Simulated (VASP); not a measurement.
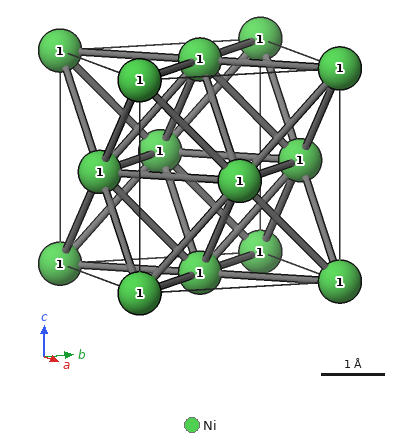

Fig. 1: The input geometry (ball-and-stick view of the cell 4 times as large as that of the calculation, set on its symmetry axes, seen slightly off an axis; atoms are numbered from 1 in the order of the input). Near neighbours in the crystal (not all of them lie inside the picture): Ni has 12 Ni at 2.45 Å.

# Geometry relaxation of Ni (part 1 of 2)

Ni (Fm-3m, 1 atom in the cell), computed with Kohn-Sham DFT of a periodic cell, PBE, VASP PAW PBE potentials, recommended, spin-polarised (VASP 6.6.1).

The structure derives from an entry of the Crystallography Open Database.

INCAR:
```
ALGO     = Normal         # electronic algorithm
EDIFF    = 1E-7           # SCF threshold, eV
EDIFFG   = -0.002         # ionic threshold
ENCUT    = 250            # plane-wave cutoff, eV
GGA      = PE             # functional
IBRION   = 2              # ionic algorithm
ISIF     = 3              # what is computed and relaxed
ISMEAR   = 0              # smearing method
ISPIN    = 2              # spin polarisation
LASPH    = True           # aspherical terms in the spheres
LCHARG   = False          # write CHGCAR
LMAXMIX  = 4              # l up to which the mixer works
LORBIT   = 11             # projections on sites
LREAL    = False          # projectors in reciprocal space
LWAVE    = False          # write WAVECAR
MAGMOM   = 0.8            # initial moments
NELM     = 100            # most SCF steps
NSW      = 80             # ionic steps
PREC     = Accurate       # precision mode
SIGMA    = 0.1            # smearing width, eV
```

KPOINTS:
```
k-points
0
Gamma
  20 20 20
```

POSCAR:
```
Ni                                      
1.0
    0.0000000000      1.7335419861      1.7335419861
    1.7335419861      0.0000000000      1.7335419861
    1.7335419861      1.7335419861      0.0000000000
  Ni            
     1
Direct
     1.0000000000000000    0.0000000000000000    1.0000000000000000
```

Run on 1 thread of AMD EPYC (Zen 4), 64 GiB of memory available, shared host.

Launched with:
```bash
cat potpaw_PBE.64/Ni/POTCAR > POTCAR
mpirun -np 1 vasp_std > vasp.out
```

OSZICAR:
```
N       E                     dE             d eps       ncg     rms          rms(c)
DAV:   1     0.938151800228E+01    0.93815E+01   -0.31703E+03 10008   0.782E+02
DAV:   2    -0.635793045303E+01   -0.15739E+02   -0.15039E+02  9370   0.114E+02
DAV:   3    -0.649049464823E+01   -0.13256E+00   -0.13246E+00 10534   0.124E+01
DAV:   4    -0.649111673967E+01   -0.62209E-03   -0.62206E-03 10142   0.794E-01
DAV:   5    -0.649112537169E+01   -0.86320E-05   -0.86315E-05 10124   0.789E-02    0.103E+01
DAV:   6    -0.571079134293E+01    0.78033E+00   -0.15523E+01  9633   0.552E+01    0.495E+00
DAV:   7    -0.545060619518E+01    0.26019E+00   -0.22143E+00  9669   0.195E+01    0.192E+00
DAV:   8    -0.543541884607E+01    0.15187E-01   -0.18181E-02 12335   0.136E+00    0.874E-01
DAV:   9    -0.543351075531E+01    0.19081E-02   -0.13391E-03 12862   0.310E-01    0.240E-01
DAV:  10    -0.543319338689E+01    0.31737E-03   -0.20870E-04 12198   0.104E-01    0.519E-02
DAV:  11    -0.543316850765E+01    0.24879E-04   -0.44905E-05 11452   0.611E-02    0.264E-02
DAV:  12    -0.543316867321E+01   -0.16555E-06   -0.85613E-07 10357   0.898E-03    0.516E-03
DAV:  13    -0.543316872540E+01   -0.52196E-07   -0.21102E-07  8196   0.488E-03
   1 F= -.54331687E+01 E0= -.54289884E+01  d E =-.543317E+01  mag=     0.6182
       N       E                     dE             d eps       ncg     rms          rms(c)
DAV:   1    -0.582193923234E+01   -0.38877E+00   -0.65452E+00  9554   0.382E+01    0.533E+00
DAV:   2    -0.551579848508E+01    0.30614E+00   -0.50145E+00  9581   0.315E+01    0.226E+00
DAV:   3    -0.543126002757E+01    0.84538E-01   -0.61601E-01  9554   0.110E+01    0.811E-01
DAV:   4    -0.542305845597E+01    0.82016E-02   -0.50432E-03 10130   0.520E-01    0.446E-01
DAV:   5    -0.542169327565E+01    0.13652E-02   -0.18730E-03 11165   0.311E-01    0.965E-02
DAV:   6    -0.542173936097E+01   -0.46085E-04   -0.67178E-05 10355   0.844E-02    0.483E-02
DAV:   7    -0.542173836540E+01    0.99557E-06   -0.82672E-06 10146   0.404E-02    0.156E-02
DAV:   8    -0.542173619507E+01    0.21703E-05   -0.37108E-07  9392   0.657E-03    0.256E-03
DAV:   9    -0.542173591251E+01    0.28256E-06   -0.46772E-08  4693   0.236E-03    0.108E-03
DAV:  10    -0.542173597405E+01   -0.61546E-07   -0.61101E-09  4671   0.871E-04
   2 F= -.54217360E+01 E0= -.54178242E+01  d E =0.114328E-01  mag=     0.6130
       N       E                     dE             d eps       ncg     rms          rms(c)
DAV:   1    -0.564002284265E+01   -0.21829E+00   -0.33856E+00  9524   0.283E+01    0.380E+00
DAV:   2    -0.549236223200E+01    0.14766E+00   -0.28754E+00  9599   0.215E+01    0.182E+00
DAV:   3    -0.544027342036E+01    0.52089E-01   -0.37895E-01  9535   0.865E+00    0.625E-01
DAV:   4    -0.543600960819E+01    0.42638E-02   -0.29052E-03 10314   0.458E-01    0.348E-01
DAV:   5    -0.543555226881E+01    0.45734E-03   -0.82434E-04 11473   0.201E-01    0.545E-02
DAV:   6    -0.543557171514E+01   -0.19446E-04   -0.39867E-05 10376   0.616E-02    0.291E-02
DAV:   7    -0.543558163065E+01   -0.99155E-05   -0.31026E-06 10166   0.264E-02    0.998E-03
DAV:   8    -0.543558317589E+01   -0.15452E-05   -0.12350E-07  7584   0.477E-03    0.308E-03
DAV:   9    -0.543558323654E+01   -0.60641E-07   -0.49377E-08  4625   0.246E-03
   3 F= -.54355832E+01 E0= -.54314838E+01  d E =-.241451E-02  mag=     0.6167
```

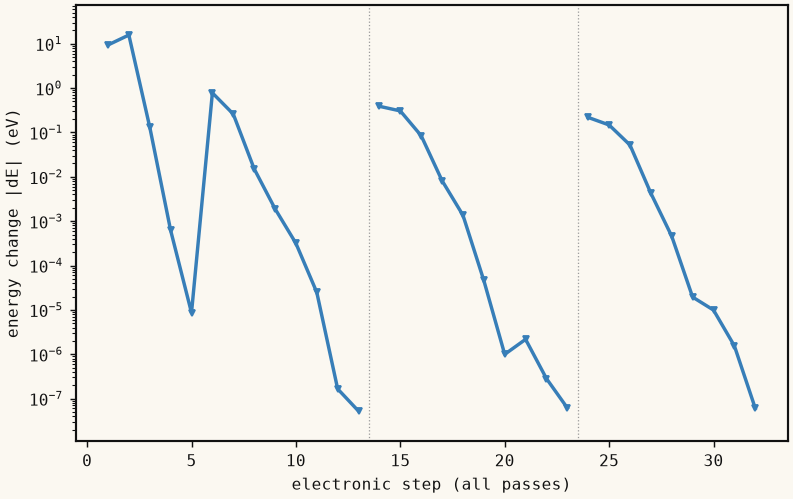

Fig. 2: Convergence of the self-consistent field: energy change |dE| against the electronic step. Each stretch between dotted lines is the SCF of one geometry step of a relaxation. The 3 ionic steps take 9 to 13 electronic steps each. The density is held fixed in the first few steps, and dE rises again when its update begins.

Parts of OUTCAR:
```
EDIFF = 1E-7
   EDIFFG = -0.002
   ENCUT = 250
   GGA = PE
   IBRION = 2
   ISIF = 3
   ISMEAR = 0
   ISPIN = 2
   LASPH = True
   LORBIT = 11
   LREAL = False
   NELM = 100
   NSW = 80
   PREC = Accurate

 ion  position               nearest neighbor table
   1  0.000  0.000  0.000-

  LATTYP: Found a face centered cubic cell.
 ALAT       =     3.4670839722

  Lattice vectors:

 A1 = (   0.0000000000,   1.7335419861,   1.7335419861)
 A2 = (   1.7335419861,   0.0000000000,   1.7335419861)
 A3 = (   1.7335419861,   1.7335419861,   0.0000000000)

Analysis of symmetry for initial positions (statically):
=====================================================================
 Subroutine PRICEL returns:
 Original cell was already a primitive cell.

 Routine SETGRP: Setting up the symmetry group for a
 face centered cubic supercell.

 Subroutine GETGRP returns: Found 48 space group operations
 (whereof 48 operations were pure point group operations)
 out of a pool of 48 trial point group operations.

The static configuration has the point symmetry O_h .

Analysis of symmetry for dynamics (positions and initial velocities):
=====================================================================
 Subroutine PRICEL returns:
 Original cell was already a primitive cell.

 Routine SETGRP: Setting up the symmetry group for a
 face centered cubic supercell.

 Subroutine GETGRP returns: Found 48 space group operations
 (whereof 48 operations were pure point group operations)
 out of a pool of 48 trial point group operations.

The dynamic configuration has the point symmetry O_h .

Analysis of structural, dynamic, and magnetic symmetry:
=====================================================================
 Subroutine PRICEL returns:
 Original cell was already a primitive cell.

 Routine SETGRP: Setting up the symmetry group for a
 face centered cubic supercell.

 Subroutine GETGRP returns: Found 48 space group operations
 (whereof 48 operations were pure point group operations)
 out of a pool of 48 trial point group operations.

The overall configuration has the point symmetry O_h .

 Subroutine INISYM returns: Found 48 space group operations
 (whereof 48 operations are pure point group operations),
 and found     1 'primitive' translations

----------------------------------------------------------------------------------------

                                     Primitive cell

  volume of cell :      10.4192

  direct lattice vectors                    reciprocal lattice vectors
     0.000000000  1.733541986  1.733541986    -0.288426819  0.288426819  0.288426819
     1.733541986  0.000000000  1.733541986     0.288426819 -0.288426819  0.288426819
     1.733541986  1.733541986  0.000000000     0.288426819  0.288426819 -0.288426819

  length of vectors
     2.451598588  2.451598588  2.451598588     0.499569904  0.499569904  0.499569904

  position of ions in fractional coordinates (direct lattice)
     0.000000000  0.000000000  0.000000000

  ion indices of the primitive-cell ions
   primitive index   ion index
                 1           1

----------------------------------------------------------------------------------------

 KPOINTS: k-points

Automatic generation of k-mesh.
 Grid dimensions read from file:
 generate k-points for:   20   20   20

 Generating k-lattice:

  Cartesian coordinates                     Fractional coordinates (reciprocal lattice)
    -0.014421341  0.014421341  0.014421341     0.050000000  0.000000000  0.000000000
     0.014421341 -0.014421341  0.014421341     0.000000000  0.050000000  0.000000000
     0.014421341  0.014421341 -0.014421341     0.000000000  0.000000000  0.050000000

  Length of vectors
     0.024978495  0.024978495  0.024978495

  Shift w.r.t. Gamma in fractional coordinates (k-lattice)
     0.000000000  0.000000000  0.000000000

 Subroutine IBZKPT returns following result:
 ===========================================

 Found    256 irreducible k-points:

 Following reciprocal coordinates:
            Coordinates               Weight
  0.000000  0.000000  0.000000      1.000000
  0.050000  0.000000  0.000000      8.000000
  0.100000  0.000000  0.000000      8.000000
  0.150000  0.000000  0.000000      8.000000
  0.200000  0.000000  0.000000      8.000000
  0.250000  0.000000  0.000000      8.000000
  0.300000  0.000000  0.000000      8.000000
  0.350000  0.000000  0.000000      8.000000
  0.400000  0.000000  0.000000      8.000000
  0.450000  0.000000  0.000000      8.000000
  0.500000  0.000000  0.000000      4.000000
  0.050000  0.050000  0.000000      6.000000
  0.100000  0.050000  0.000000     24.000000
  0.150000  0.050000  0.000000     24.000000
  0.200000  0.050000  0.000000     24.000000
  0.250000  0.050000  0.000000     24.000000
  0.300000  0.050000  0.000000     24.000000
  0.350000  0.050000  0.000000     24.000000
  0.400000  0.050000  0.000000     24.000000
  0.450000  0.050000  0.000000     24.000000
  0.500000  0.050000  0.000000     24.000000
 -0.450000  0.050000  0.000000     24.000000
 -0.400000  0.050000  0.000000     24.000000
 -0.350000  0.050000  0.000000     24.000000
 [... further k-points ...]
   k-points           NKPTS =    256   k-points in BZ     NKDIM =    256   number of bands    NBANDS=      9
   number of dos      NEDOS =    301   number of ions     NIONS =      1
   total plane-waves  NPLWV =   2744
   dimension x,y,z NGX =    14 NGY =   14 NGZ =   14
   dimension x,y,z NGXF=    28 NGYF=   28 NGZF=   28
   ions per type =               1
   NGX,Y,Z   is equivalent  to a cutoff of   9.49,  9.49,  9.49 a.u.
   NGXF,Y,Z  is equivalent  to a cutoff of  18.99, 18.99, 18.99 a.u.
 SYSTEM =  unknown system
   PREC   = accura    normal or accurate (medium, high low for compatibility)
   ISTART =      0    job   : 0-new  1-cont  2-samecut
   ICHARG =      2    charge: 1-file 2-atom 10-const
   ISPIN  =      2    spin polarized calculation?
   LNONCOLLINEAR =      F non collinear calculations
   LSORBIT =      F    spin-orbit coupling
   LASPH  =      T    aspherical Exc in radial PAW
   ENCUT  =  250.0 eV  18.37 Ry    4.29 a.u.   3.16  3.16  3.16*2*pi/ulx,y,z
   NELM   =    100;   NELMIN=  2; NELMDL= -5     # of ELM steps
   EDIFF  = 0.1E-06   stopping-criterion for ELM
   LREAL  =      F    real-space projection
   EDIFFG = -.2E-02   stopping-criterion for IOM
   NSW    =     80    number of steps for IOM
   IBRION =      2    ionic relax: 0-MD 1-quasi-New 2-CG
   NFREE  =      1    steps in history (QN), initial steepest desc. (CG)
   ISIF   =      3    stress and relaxation
   ISYM   =      2    0-nonsym 1-usesym 2-fastsym
   POTIM  = 0.5000    time-step for ionic-motion
   TEBEG  =    0.0;   TEEND  =   0.0 temperature during run
   PSTRESS=    0.0 pullay stress
   NELECT =      10.0000    total number of electrons
   NUPDOWN=      -1.0000    fix difference up-down
   EMIN   =  10.00;   EMAX   =-10.00  energy-range for DOS
   EFERMI =   0.00;   METHOD = LEGACY
   ISMEAR =     0;   SIGMA  =   0.10  broadening in eV -4-tet -1-fermi 0-gaus
   EFERMI_NEDOS =   21; number of points for ismear=-14 and -15
   IALGO  =     38    algorithm
   IMIX   =      4    mixing-type and parameters
     AMIX     =   0.40;   BMIX     =  1.00
     AMIX_MAG =   1.60;   BMIX_MAG =  1.00
  volume/ion in A,a.u.               =      10.42        70.31
  Fermi-wavevector in a.u.,A,eV,Ry     =   1.614844  3.051612 35.480183  2.607720
  Thomas-Fermi vector in A             =   2.709687
   LORBIT       =     11    0 simple, 1 ext, 2 COOP (PROOUT), +10 PAW based schemes
   GGA     = PE    functional components
   LHFCALC =     F    Hartree Fock is set to
   AEXX    =    0.0000 exact exchange contribution
   IVDW    =     0    specifies the selected vdW correction
   LEPSILON=     F    determine dielectric tensor
   LRPA    =     F    only Hartree local field effects (RPA)
 conjugate gradient relaxation of ions
 spin polarized calculation
 Gauss-broadening in eV      SIGMA  =   0.10
  energy-cutoff  :      250.00
  volume of cell :       10.42
 maximum number of plane-waves:       101
 NGX is ok and might be reduce to    14
   NGX =  7   NGY =  7   NGZ =  7

--------------------------------------- Ionic step        1  -------------------------------------------

 number of electron      10.0000000 magnetization       0.8000000

 number of electron       9.9999959 magnetization       0.6180643

 Free energy of the ion-electron system (eV)
  ---------------------------------------------------
  ext. energy  EPLUGINS =         0.00000000
  ---------------------------------------------------
  free energy    TOTEN  =        -5.43316873 eV

  energy without entropy =       -5.42480800  energy(sigma->0) =       -5.42898836

 E-fermi :   9.9595     XC(G=0): -13.5081     alpha+bet :-17.1908

 val. band max:        9.9594192055   @ k =  -0.4500   0.5000   0.0500
 cond. band min:       9.9603001270   @ k =   0.4500   0.1000   0.0500
 fundamental gap:      0.0008809214
 Fermi energy:         9.9595305017

 spin component 1

 k-point     1 :       0.0000    0.0000    0.0000
  band No.  band energies     occupation
      1       0.6854      1.00000
      2       7.4329      1.00000
      3       7.4329      1.00000
      4       7.4329      1.00000
      5       8.7009      1.00000
      6       8.7009      1.00000
      7      34.1363      0.00000
      8      38.3201      0.00000
      9      38.3201      0.00000

 k-point     2 :       0.0500    0.0000    0.0000
  band No.  band energies     occupation
      1       0.7866      1.00000
      2       7.3932      1.00000
      3       7.4437      1.00000
      4       7.4437      1.00000
      5       8.6610      1.00000
      6       8.6610      1.00000
      7      33.8774      0.00000
      8      36.9428      0.00000
      9      38.1041      0.00000

 k-point     3 :       0.1000    0.0000    0.0000
  band No.  band energies     occupation
      1       1.0865      1.00000
      2       7.3251      1.00000
      3       7.5125      1.00000
      4       7.5125      1.00000
      5       8.6376      1.00000
      6       8.6376      1.00000
      7      32.5716      0.00000
      8      35.5646      0.00000
      9      37.6442      0.00000

 k-point     4 :       0.1500    0.0000    0.0000
  band No.  band energies     occupation
      1       1.5729      1.00000
      2       7.2189      1.00000
      3       7.5903      1.00000
      4       7.5903      1.00000
      5       8.6187      1.00000
      6       8.6187      1.00000
      7      30.1485      0.00000
      8      35.0824      0.00000
      9      37.1225      0.00000
```

Cost: the PBE cell relaxation behind this took 36 s on one MPI rank of AMD EPYC 9R14 (Zen 4). The machine was shared with other jobs, which can slow a run.
